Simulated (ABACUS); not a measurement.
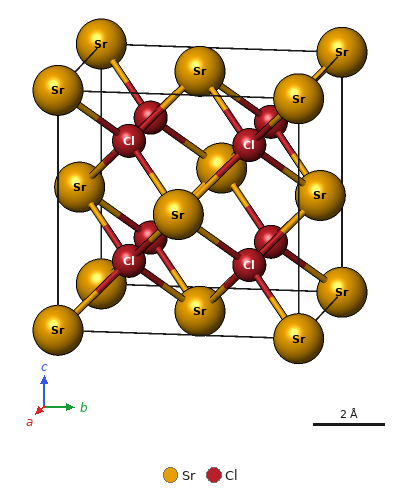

Figure 1. The structure (ball-and-stick view of the cell 4 times as large as that of the calculation, set on its symmetry axes, seen slightly off an axis). An atom can appear more than once, as a periodic image. Near neighbours in the periodic cell (some may lie outside the picture): Sr has 8 Cl at 3.02 Å; Cl has 4 Sr at 3.02 Å.

# Band-structure run of SrCl2 (part 1 of 2)

The run: band-structure run of SrCl2 (Fm-3m, 3 atoms in the cell). Method and program: Kohn-Sham DFT of a periodic cell, LDA, GBRV ultrasoft 1.5 LDA, no spin polarisation (ABACUS 3.10.1).

The structure derives from an entry of the Crystallography Open Database.

Input file:
```
INPUT_PARAMETERS
suffix              SrCl2
calculation         scf
basis_type          pw
pseudo_dir          ./
latname             fcc
symmetry            1
dft_functional      pz
ecutwfc             40
pseudo_rcut         10
nspin               1
nbands              22
ks_solver           dav
smearing_method     fd
smearing_sigma      0.00367493
scf_thr             1e-08
scf_nmax            100
mixing_type         broyden
mixing_beta         0.7
cal_force           1
cal_stress          1
ecutrho             320
out_chg             1
kpar                4
```

File STRU:
```
ATOMIC_SPECIES
Sr 87.6200 sr_lda_v1.uspp.F.UPF
Cl 35.4500 cl_lda_v1.4.uspp.F.UPF

LATTICE_CONSTANT
13.1840522537

ATOMIC_POSITIONS
Direct

Sr
0.0
1
0.0000000000 0.0000000000 0.0000000000 1 1 1

Cl
0.0
2
0.2500000000 0.2500000000 0.2500000000 1 1 1
0.7500000000 0.7500000000 0.7500000000 1 1 1
```

File KPT:
```
K_POINTS
0
Gamma
6 6 6 0 0 0
```

Hardware: 4 threads of AMD EPYC (Zen 3), 192 GiB of memory available, shared host.

Launched with:
```bash
OMP_NUM_THREADS=1 mpirun -np 4 abacus > log
```

What the program printed:
```
ABACUS v3.10.1

               Atomic-orbital Based Ab-initio Computation at UStc

 ------------------------------------------------------------------------------------

 READING GENERAL INFORMATION
                           global_out_dir = OUT.SrCl2/
                           global_in_card = INPUT
                               pseudo_dir = ./
                              orbital_dir =
                                    DSIZE = 4
                                    GSIZE = 1

 READING UNITCELL INFORMATION
                                    ntype = 2
                  lattice constant (Bohr) = 13.1841
              lattice constant (Angstrom) = 6.9767

 READING ATOM TYPE 1
                               atom label = Sr
                      L=0, number of zeta = 1
                      L=1, number of zeta = 1
                      L=2, number of zeta = 1
             number of atom for this type = 1

 READING ATOM TYPE 2
                               atom label = Cl
                      L=0, number of zeta = 1
                      L=1, number of zeta = 1
                      L=2, number of zeta = 1
             number of atom for this type = 2

                        TOTAL ATOM NUMBER = 3
DIRECT COORDINATES
    atom                   x                   y                   z     mag                  vx                  vy                  vz
taud_Sr1            0.0000000000        0.0000000000        0.0000000000  0.0000        0.0000000000        0.0000000000        0.0000000000
taud_Cl1            0.2500000000        0.2500000000        0.2500000000  0.0000        0.0000000000        0.0000000000        0.0000000000
taud_Cl2            0.7500000000        0.7500000000        0.7500000000  0.0000        0.0000000000        0.0000000000        0.0000000000

                          Volume (Bohr^3) = 572.91
                             Volume (A^3) = 84.8965

 Lattice vectors: (Cartesian coordinate: in unit of a_0)
                 -0.5                  +0                +0.5
                   +0                +0.5                +0.5
                 -0.5                +0.5                  +0
 Reciprocal vectors: (Cartesian coordinate: in unit of 2 pi/a_0)
                   -1                  -1                  +1
                   +1                  +1                  +1
                   -1                  +1                  -1
 The esolver type has been set to : ksdft_pw

                PAO radial cut off (Bohr) = 10

 Read in pseudopotential file is sr_lda_v1.uspp.F.UPF
                     pseudopotential type = US
          exchange-correlation functional = PZ
                 nonlocal core correction = 1
                        valence electrons = 10
                                     lmax = 2
                           number of zeta = 5
                     number of projectors = 6
                           L of projector = 0
                           L of projector = 0
                           L of projector = 1
                           L of projector = 1
                           L of projector = 2
                           L of projector = 2
                PAO radial cut off (Bohr) = 10

 Read in pseudopotential file is cl_lda_v1.4.uspp.F.UPF
                     pseudopotential type = US
          exchange-correlation functional = PZ
                 nonlocal core correction = 1
                        valence electrons = 7
                                     lmax = 2
                           number of zeta = 2
                     number of projectors = 6
                           L of projector = 0
                           L of projector = 0
                           L of projector = 1
                           L of projector = 1
                           L of projector = 2
                           L of projector = 2
     initial pseudo atomic orbital number = 21

 SETUP THE ELECTRONS NUMBER
            electron number of element Sr = 10
      total electron number of element Sr = 10
            electron number of element Cl = 7
      total electron number of element Cl = 14
            AUTOSET number of electrons:  = 24
                           occupied bands = 12
                                   NBANDS = 22
                                   NLOCAL = 27

%%%%%%%%%%%%%%%%%%%%%%%%%%%%%%%%%%%%%%%%%%%%%%%%%%%%%%%%%%%%%%%%%%%%%%%%%%%%%%%%%%%%%%%%%%%%%%%%%%%%%%%%%%
 Warning: the number of valence electrons in pseudopotential > 2 for Sr: [Kr] 5s2
 Pseudopotentials with additional electrons can yield (more) accurate outcomes, but may be less efficient.
 If you're confident that your chosen pseudopotential is appropriate, you can safely ignore this warning.
%%%%%%%%%%%%%%%%%%%%%%%%%%%%%%%%%%%%%%%%%%%%%%%%%%%%%%%%%%%%%%%%%%%%%%%%%%%%%%%%%%%%%%%%%%%%%%%%%%%%%%%%%%

 SETUP THE PLANE WAVE BASIS
 energy cutoff for charge/potential (unit:Ry) = 160
            fft grid for charge/potential = [ 40, 40, 40 ]
                        fft grid division = [ 1, 1, 1 ]
        big fft grid for charge/potential = [ 54, 54, 54 ]
                                     nbxx = 157464
                                     nrxx = 64000

 SETUP PLANE WAVES FOR CHARGE/POTENTIAL
                    number of plane waves = 19603
                         number of sticks = 955

 PARALLEL PW FOR CHARGE/POTENTIAL
     PROC   COLUMNS(POT)             PW
        1            955          19603
 --------------- sum -------------------
        1            955          19603
                            number of |g| = 237
                                  max |g| = 704
                                  min |g| = 0

 energy cutoff for dense charge/potential (unit:Ry) = 320
      fft grid for dense charge/potential = [ 54, 54, 54 ]
                                     nrxx = 157464

 SETUP PLANE WAVES FOR dense CHARGE/POTENTIAL
                    number of plane waves = 55369
                         number of sticks = 1915

 PARALLEL PW FOR dense CHARGE/POTENTIAL
     PROC   COLUMNS(POT)             PW
        1           1915          55369
 --------------- sum -------------------
        1           1915          55369
                            number of |g| = 472
                                  max |g| = 1408
                                  min |g| = 0

----------- Double Check Mixing Parameters Begin ------------
mixing_type: broyden
mixing_beta: 0.7
mixing_gg0: 1
mixing_gg0_min: 0.1
mixing_ndim: 8
----------- Double Check Mixing Parameters End ------------

 LATTICE VECTORS: (CARTESIAN COORDINATE: IN UNIT OF A0)
                 -0.5                  +0                +0.5
                   +0                +0.5                +0.5
                 -0.5                +0.5                  +0
                       right hand lattice = 1
                                   NORM_A = 0.707107
                                   NORM_B = 0.707107
                                   NORM_C = 0.707107
                           ALPHA (DEGREE) = 60
                           BETA  (DEGREE) = 60
                           GAMMA (DEGREE) = 60

 The lattice vectors have been changed (STRU_SIMPLE.cif)

(for optimal symmetric configuration:)
                             BRAVAIS TYPE = 3
                     BRAVAIS LATTICE NAME = 03. Cubic F (face-centered)
                                    ibrav = 3
                                    IBRAV = 3
                                  BRAVAIS = FACE CENTERED CUBIC
                       LATTICE CONSTANT A = 1
Original cell was already a primitive cell.
                        ROTATION MATRICES = 48
              PURE POINT GROUP OPERATIONS = 48
                   SPACE GROUP OPERATIONS = 48
                              POINT GROUP = O_h
               POINT GROUP IN SPACE GROUP = O_h

 SETUP K-POINTS
                                    nspin = 1
                   Input type of k points = Monkhorst-Pack(Gamma)
                                   nkstot = 216
                       right hand lattice = 1
(for reciprocal lattice: )
                             BRAVAIS TYPE = 2
                     BRAVAIS LATTICE NAME = 02. Cubic I (body-centered)
                                    ibrav = 2
                       right hand lattice = 1
(for k-lattice: )
                             BRAVAIS TYPE = 2
                     BRAVAIS LATTICE NAME = 02. Cubic I (body-centered)
                                    ibrav = 2
                       right hand lattice = 1
                        ROTATION MATRICES = 48
                               nkstot_ibz = 16
K-POINTS REDUCTION ACCORDING TO SYMMETRY
     IBZ    DIRECT_X    DIRECT_Y    DIRECT_Z  WEIGHT  ibz2bz
       1  0.00000000  0.00000000  0.00000000  0.0046       0
       2  0.16666667  0.16666667  0.16666667  0.0370       1
       3  0.33333333  0.33333333  0.33333333  0.0370       2
       4  0.50000000  0.50000000  0.50000000  0.0185       3
       5  0.16666667  0.16666667  0.00000000  0.0278       7
       6  0.33333333  0.33333333  0.16666667  0.1111       8
       7  0.50000000  0.50000000  0.33333333  0.1111       9
       8  0.50000000  0.33333333  0.33333333  0.1111      10
       9  0.33333333  0.16666667  0.16666667  0.0556      11
      10  0.33333333  0.33333333  0.00000000  0.0278      14
      11  0.50000000  0.50000000  0.16666667  0.1111      15
      12 -0.33333333  0.33333333  0.33333333  0.0556      16
      13  0.50000000  0.50000000  0.00000000  0.0139      21
      14  0.50000000  0.33333333  0.16666667  0.1111      51
      15  0.50000000  0.33333333 -0.33333333  0.1111      52
      16  0.50000000  0.33333333 -0.16666667  0.0556      58

                               nkstot now = 16
[... K-POINTS DIRECT COORDINATES: 16 rows ...]

           k-point number in this process = 4
       minimum distributed K point number = 4
[... stars of the k points ...]

[... K-POINTS CARTESIAN COORDINATES: 4 rows ...]

[... K-POINTS DIRECT COORDINATES: 4 rows ...]

 SETUP PLANE WAVES FOR WAVE FUNCTIONS
     energy cutoff for wavefunc (unit:Ry) = 40
              fft grid for wave functions = [ 40, 40, 40 ]
                    number of plane waves = 2891
                         number of sticks = 265

 PARALLEL PW FOR WAVE FUNCTIONS
     PROC   COLUMNS(POT)             PW
        1            265           2891
 --------------- sum -------------------
        1            265           2891

 SETUP NONLOCAL PSEUDOPOTENTIALS IN PLANE WAVE BASIS
 Sr non-local projectors:
 projector 1 L=0
 projector 2 L=0
 projector 3 L=1
 projector 4 L=1
 projector 5 L=2
 projector 6 L=2
 Cl non-local projectors:
 projector 1 L=0
 projector 2 L=0
 projector 3 L=1
 projector 4 L=1
 projector 5 L=2
 projector 6 L=2
      TOTAL NUMBER OF NONLOCAL PROJECTORS = 54

 Init Non-Local PseudoPotential table :
 Init Non-Local-Pseudopotential done.

                                     npwx = 2475

 Make real space PAO into reciprocal space.
       max mesh points in Pseudopotential = 729
     dq(describe PAO in reciprocal space) = 0.01
                                    max q = 763

 number of pseudo atomic orbitals for Sr is 5
WARNING: norm of atomic wavefunction # 3 of atomic type Sr is 0.989346, renormalized
WARNING: norm of atomic wavefunction # 4 of atomic type Sr is 0.997073, renormalized
WARNING: norm of atomic wavefunction # 5 of atomic type Sr is 0.961, renormalized

 number of pseudo atomic orbitals for Cl is 2

 -------------------------------------------
 SELF-CONSISTENT
 -------------------------------------------
                                 init_chg = atomic

 PW ALGORITHM --------------- ION=   1  ELEC=   1--------------------------------

 Notice: Threshold on eigenvalues was too large.
 hsover_error=0.24 > DRHO=0.123462
 Origin diag ethr = 0.01
 New diag ethr = 0.000514426

 Density error is 0.122045012458
                          Error Threshold = 0.00051442612938
```
